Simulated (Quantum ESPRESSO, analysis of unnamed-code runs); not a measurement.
# BP (F-43m):H_P (0), modes by finite differences (Quantum ESPRESSO), part 2 of 2

Aim: the highest vibrational modes at H_P in BP (F-43m), charge 0, from forces under small displacements. Model: a cell of 54 host atoms with 1 P taken out and 1 H put in.

Quantum ESPRESSO 7.5; Quantum ESPRESSO plane-wave DFT, PBE, JTH 2.0 PBE potentials; relaxation and finite-displacement force constants of a defect supercell.

So far: Starting point; Relaxation.

## 3. Displaced atoms

Level of this step: Quantum ESPRESSO plane-wave DFT, PBE, JTH 2.0 PBE potentials; single point of a defect supercell with one atom displaced (Quantum ESPRESSO).

Forces at +u and −u give one row of force constants by a central difference; the threshold is tighter, since small differences of forces are read.

5 atoms, the light atom and those nearest to it (H10, B17, P46, P48 and P52) are moved by ±0.015 Å along x, y and z, one at a time: 30 runs. The first:

Contents of pw.in:

```
&CONTROL
  calculation = 'scf'
  prefix = 'pwscf'
  outdir = './tmp'
  pseudo_dir = './pseudo'
  tprnfor = .true.
  disk_io = 'low'
/
&SYSTEM
  ibrav = 0
  nat = 54
  ntyp = 3
  ecutwfc = 40
  ecutrho = 240
  nbnd = 114
  occupations = 'smearing'
  smearing = 'fd'
  degauss = 0.00073499
  nosym = .true.
/
&ELECTRONS
  conv_thr = 1d-09
  electron_maxstep = 100
  mixing_beta = 0.5
  startingpot = 'file'
  startingwfc = 'file'
/
ATOMIC_SPECIES
B     10.8100 B.GGA_PBE-JTH.UPF
P     30.9738 P.GGA_PBE-JTH.UPF
H      1.0080 H.GGA_PBE-JTH.UPF
CELL_PARAMETERS angstrom
   0.0000000000    6.8207983524    6.8207983524
   6.8207983524    0.0000000000    6.8207983524
   6.8207983524    6.8207983524    0.0000000000
ATOMIC_POSITIONS crystal
B      0.0002582078   -0.0004508809   -0.0002509855
P      0.2518834459    0.2490017242    0.2491467705
[... 7 atom lines left out ...]
H      0.1383094735    0.6199367483    0.6213553590
[... 5 atom lines left out ...]
P      0.2506069680    0.9153361441    0.5816617122
B     -0.0098236076    0.6691848645    0.6698048368
[... 11 atom lines left out ...]
B      0.3474651789    0.2949247724    0.6783754227
[... 3 atom lines left out ...]
B      0.3473002584    0.6780546653    0.2955337805
[... 1 atom line left out ...]
B      0.3472451589    0.6779918119    0.6782654173
[... 18 atom lines left out ...]
P      0.9181256060    0.9159685173    0.9160509900
K_POINTS gamma
```

Command:

```bash
OMP_NUM_THREADS=1 mpirun -n 4 pw.x -in pw.in > pw.out
```

The program printed:

```text
[shortened: banners, details of potentials and solvers, and blank lines are left out]
[banner, memory and clock lines left out]
     file B.GGA_PBE-JTH.UPF: wavefunction(s)  2S 0S 2P 0P renormalized
     file P.GGA_PBE-JTH.UPF: wavefunction(s)  0S 0P renormalized
     file H.GGA_PBE-JTH.UPF: wavefunction(s)  1S 0S 0P renormalized
     gamma-point specific algorithms are used
     bravais-lattice index     =            0
     lattice parameter (alat)  =      18.2284  a.u.
     unit-cell volume          =    4282.8437 (a.u.)^3
     number of atoms/cell      =           54
     number of atomic types    =            3
     number of electrons       =       212.00
     number of Kohn-Sham states=          114
     kinetic-energy cutoff     =      40.0000  Ry
     charge density cutoff     =     240.0000  Ry
     scf convergence threshold =      1.0E-09
     mixing beta               =       0.5000
     number of iterations used =            8  plain     mixing
[...]
./tmp/pwscf.save/charge-density
     Checking if some PAW data can be deallocated...
     Self-consistent Calculation
     iteration #  1     ecut=    40.00 Ry     beta= 0.50
     total energy              =   -1754.81308482 Ry
     estimated scf accuracy    <       0.00065336 Ry
     iteration #  2     ecut=    40.00 Ry     beta= 0.50
[...]
total energy              =   -1754.81323717 Ry
     estimated scf accuracy    <          1.9E-09 Ry
     iteration # 10     ecut=    40.00 Ry     beta= 0.50
[...]
k = 0.0000 0.0000 0.0000 (  9099 PWs)   bands (ev):
    -6.4822  -4.6686  -4.6684  -4.6542  -4.6465  -4.6214  -4.6209  -4.5923
[...]
the Fermi energy is     9.8419 ev
!    total energy              =   -1754.81323717 Ry
[...]
estimated scf accuracy    <          3.1E-10 Ry
[...]
convergence has been achieved in  10 iterations
     Forces acting on atoms (cartesian axes, Ry/au):
     atom    1 type  1   force =    -0.00018148    0.00004229    0.00006276
[...]
Total force =     0.012095     Total SCF correction =     0.000033
```

Force on H10 when it is itself moved (eV/Å):

| move | Fx | Fy | Fz |
| --- | --- | --- | --- |
| −x | 0.1579 | -0.1099 | -0.0997 |
| +x | -0.1507 | 0.1124 | 0.1210 |
| −y | -0.1096 | 0.1530 | 0.1208 |
| +y | 0.1127 | -0.1547 | -0.0995 |
| −z | -0.1088 | 0.1113 | 0.1608 |
| +z | 0.1120 | -0.1090 | -0.1438 |

## 4. The modes

The force constants among the moved atoms are symmetrised, corrected on the diagonal by the sum over all atoms, weighted by the masses and diagonalised.

Frequencies (cm⁻¹): 311, 311, 358, 422, 422, 423, 456, 456, 456, 575, 720, 721, 938, 939, 2700.

The highest, neighbours within 1.3 cm⁻¹ together:

| mode (cm⁻¹) | modes | mostly on | share |
| --- | --- | --- | --- |
| 2700 | 1 | H10 | 0.92 |
| 938 | 2 | H10 | 0.76 |
| 720 | 2 | B17 | 0.58 |
| 575 | 1 | B17 | 0.58 |
| 456 | 3 | 3 P atoms | 1.00 |
| 423 | 3 | 3 P atoms | 0.99 |

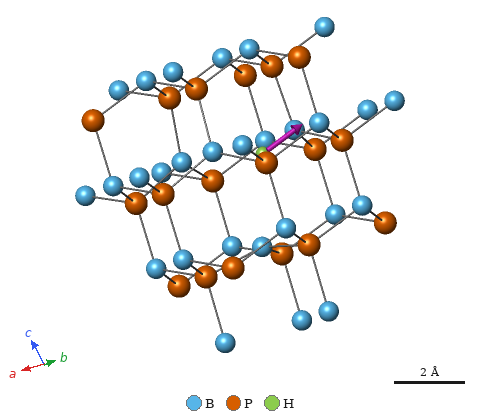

Displacements in the mode at 2700 cm⁻¹; arrows are exaggerated.

With one mass changed (modes that lie mostly on that atom and can be followed):

| atom | new mass (u) | mode (cm⁻¹) | with the new mass (cm⁻¹) | old over new |
| --- | --- | --- | --- | --- |
| H10 | 2.014 | 2700 | 1986 | 1.360 |

## 5. What came out

| Property | Result |
| --- | --- |
| atoms displaced | 5 |
| highest modes | 2700, 938 (2 modes), 720 (2 modes), 575 cm⁻¹ |
| highest mode lies on | H10, share 0.92 |

In words: The highest mode lies at 2700 cm⁻¹, with a share of 0.92 on H10. In the relaxed cell the nearest neighbours of H10 are B17 at 1.18 Å, P46 at 2.55 Å and P48 at 2.55 Å. Whether the electrons beyond those of H⁺ bind to the hydrogen or fill the cell's lowest conduction state wasn't tested here. A mass of 2.01 u on H10 moves the 2700 cm⁻¹ mode to 1986 cm⁻¹, a ratio of 1.360 against 1.414 for the atom alone on a fixed wall. The host's spectrum isn't part of this session; modes inside it are discrete here only because the other atoms are held. Limits: harmonic modes at zero temperature, one cell at the zone centre, and PBE's own bond lengths, which move frequencies by a few per cent; hydrogen in a bridge or a short hydrogen bond is strongly anharmonic, and modes on the outer displaced atoms depend on the cut.

[Logs are printed without paths, hosts, clocks, repeated set-up lines and the standing remarks that a program may print on its own settings, such as how far it seeks lower states.]

[Hosts, paths, dates, database ids (printed as entryN), source tags and the programs' standing remarks are cut or masked in the printed files.]
